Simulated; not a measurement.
# Sn (I4/mmm): calculation of the elastic constants, by script

The task is a calculation of the elastic constants, for Sn (I4/mmm).

Program: an electronic-structure code, driven from Python. Level of theory: DFT PBEsol, plane waves, PAW. These are calculated values, not measurements.

### Step 1. The system

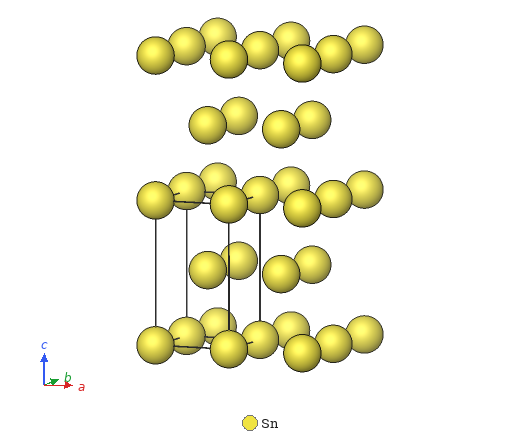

The structure that the script starts from, seen slightly off an axis (tin yellow). 2×2×2 cells are drawn. The cell is the conventional one. Atoms on cell faces are repeated.

The script holds or builds the structure itself.

### Step 2. The code

elastic_sn.py

```python
"""Stiffness tensor and moduli of Sn."""

from dataclasses import replace

import dft
import numpy as np

vectors = np.array([
    [-1.59075, 1.59075, 2.91565],
    [1.59075, -1.59075, 2.91565],
    [1.59075, 1.59075, -2.91565],
])
crystal = dft.Lattice.of(vectors).atom("Sn", [0.0, 0.0, 0.0])

job = (
    crystal.calculation()
    .functional("pbesol")
    .occupations("fermi_dirac")
    .kpoints(19, 19, 19)  # the mesh must be finer for metals
)
# first bring the cell to zero stress
rest = job.relax(cell=True).run(threads=1, backend="cpu").lattice
relaxed = dft.Crystal(lattice=dft.Lattice.of(rest.cell_ang))
for site in rest.sites:
    relaxed = relaxed.atom(site.symbol, site.position_frac)
job = replace(job, crystal=relaxed)
print("relaxed volume {:.3f} A^3".format(abs(np.linalg.det(rest.cell_ang))))
result = job.elastic("relaxed_ion").run(threads=1, backend="cpu")
elastic = result.elastic

print(np.array2string(np.round(elastic.c_gpa, 1) + 0.0, suppress_small=True))
print("Voigt stress of the unstrained cell (GPa, tension positive):", np.round(elastic.sigma0_gpa, 3) + 0.0)
print("smallest eigenvalue of C:", round(elastic.stability.min_eigenvalue_gpa, 1), "GPa; tensor positive definite:", elastic.stability.min_eigenvalue_gpa > 0)
# averaged moduli need a positive definite tensor
if elastic.stability.min_eigenvalue_gpa > 0:
    m = elastic.moduli
    print(f"K = {m.k_hill_gpa:.1f}, G = {m.g_hill_gpa:.1f}, E = {m.youngs_gpa:.1f} GPa, Poisson ratio {m.poisson:.3f}, K/G = {m.k_hill_gpa / m.g_hill_gpa:.2f}")
```

### Step 3. Launch

On the command line:

```sh
$ python elastic_sn.py
```

What it wrote:

```text
DeckWarning: basis.ecutwfc = 420 eV, auto-derived from the records' recommended cutoffs: set by Sn (normal level)
relaxed volume 26.503 A^3
[[80.2 31.3 53.1  0.   0.   0. ]
 [31.3 80.2 53.1  0.   0.   0. ]
 [53.1 53.1 58.9  0.   0.   0. ]
 [ 0.   0.   0.  20.6  0.   0. ]
 [ 0.   0.   0.   0.  20.6  0. ]
 [ 0.   0.   0.   0.   0.  -3.1]]
Voigt stress of the unstrained cell (GPa, tension positive): [-0.006 -0.006  0.02   0.     0.     0.   ]
smallest eigenvalue of C: -3.1 GPa; tensor positive definite: False
```

(Warnings from the package without file and line.)

It took 6.3 min on 1 thread of Arm Neoverse V1, shared host; peak memory 0.9 GiB.

A comment line of the script is reworded here; the code is as run.

### Step 4. The runs side by side

From the records of these 2 runs:

| run | kind of run | energy from run 2 (meV/atom) | final volume (Å³/atom) | SCF cycles in all | CPU time (s) |
| --- | --- | --- | --- | --- | --- |
| 1 | relaxation | 0.00 | 26.50 | 41 | 82 |
| 2 | elastic constants | 0.00 | 26.50 | 72 | 290 |

Energies are free energies F = E - TS of the smeared occupations. 

### Step 5. The relaxation of run 1, step by step

Step by step:

| step | energy from step 1 (eV/cell) | largest force component (eV/Å) | pressure (GPa) | volume (Å³) |
| --- | --- | --- | --- | --- |
| 1 | 0.0000 | 0.0000 | -4.07 | 29.51 |
| 2 | -0.0456 | 0.0000 | -0.12 | 26.83 |
| 3 | -0.0571 | 0.0000 | 0.75 | 26.29 |
| 4 | -0.0717 | 0.0000 | 0.85 | 26.13 |
| 5 | -0.0744 | 0.0000 | 0.20 | 26.41 |
| 6 | -0.0745 | 0.0000 | -0.01 | 26.51 |
| 7 | -0.0745 | 0.0000 | -0.01 | 26.51 |
| 8 | -0.0745 | 0.0000 | 0.00 | 26.50 |
| 9 | -0.0743 | 0.0000 | 0.00 | 26.50 |

Step 1 is the start. Step 9 repeats the geometry before it on a plane-wave basis chosen anew for that cell, so its energy need not be comparable with the rows above.

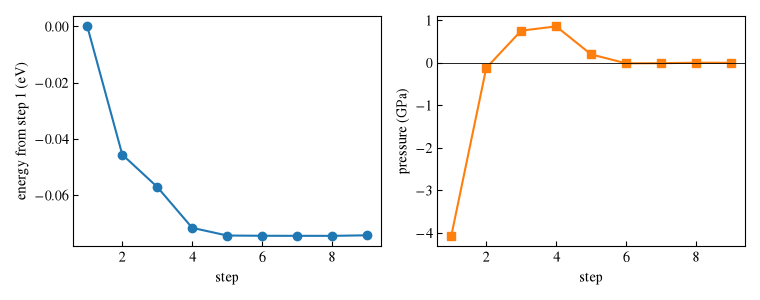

Energy and pressure along the relaxation.

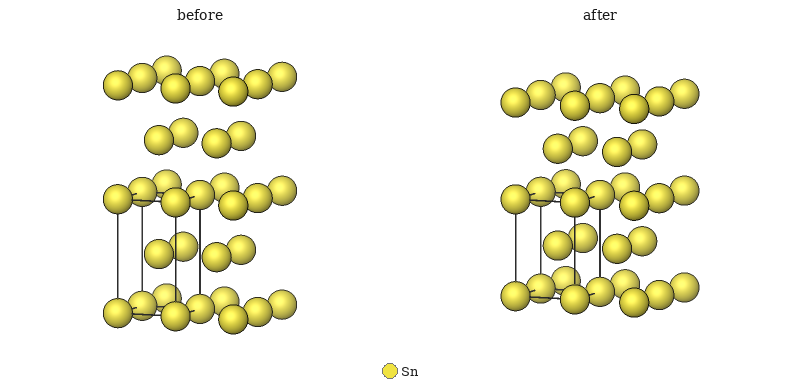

Before and after, at one scale.

Lengths and angles in the start's conventional setting:

|  | before | after | change |
| --- | --- | --- | --- |
| a (Å) | 3.182 | 3.270 | +2.8 % |
| b (Å) | 3.182 | 3.270 | +2.8 % |
| c (Å) | 5.831 | 4.958 | -15.0 % |
| volume (Å³/atom) | 29.51 | 26.50 | -10.2 % |
| shortest distance (Å) | 3.182 | 3.270 | +2.8 % |
| space group (0.01 Å) | I4/mmm | I4/mmm | same |

Forces and stress were held to the start's 16 operations: a distortion of lower symmetry was not tested.

### Step 6. The elastic tensor

C in GPa, Voigt order xx yy zz yz xz xy:

```
80.2 31.3 53.1  0.0  0.0  0.0
31.3 80.2 53.1  0.0  0.0  0.0
53.1 53.1 58.9  0.0  0.0  0.0
 0.0  0.0  0.0 20.6  0.0  0.0
 0.0  0.0  0.0  0.0 20.6  0.0
 0.0  0.0  0.0  0.0  0.0 -3.1
```

Its eigenvalues (GPa): -3.1, 5.6, 20.6, 20.6, 48.9, 164.7.

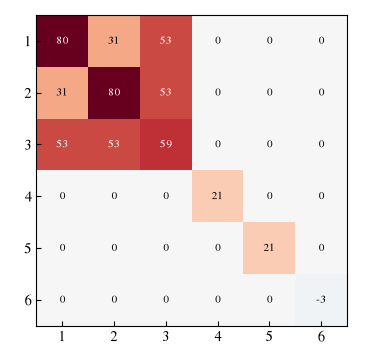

The elastic tensor in GPa as a map.

### Step 7. Summary of results

```
                                                  quantity                                                                      value
                                             runs compared                                                                          2
                          moves of the relaxation of run 1                                                                          7
energy gained in run 1 (ahead of the last change of basis)                                                              74.5 meV/atom
                     last largest force component of run 1                                                                0.0000 eV/Å
                        relaxed conventional cell of run 1  a = 3.270 Å, b = 3.270 Å, c = 4.958 Å, α = 90.00°, β = 90.00°, γ = 90.00°
                           space group at the end of run 1                                                                     I4/mmm
                                       bulk modulus (Hill)                                                                   54.9 GPa
                                     least eigenvalue of C                                                                   -3.1 GPa
```

In run 1, over 7 moves the cell shrank by 10.2 % in volume, and the space group stayed I4/mmm. C has a negative eigenvalue, so this cell is unstable against a strain and its averaged moduli mean little. This isn't the structure that Sn takes at ambient conditions. Shear constants of a metal converge slowly with the k-point mesh and can be wrong in sign on a coarse one; the constants belong to the cell that was strained.
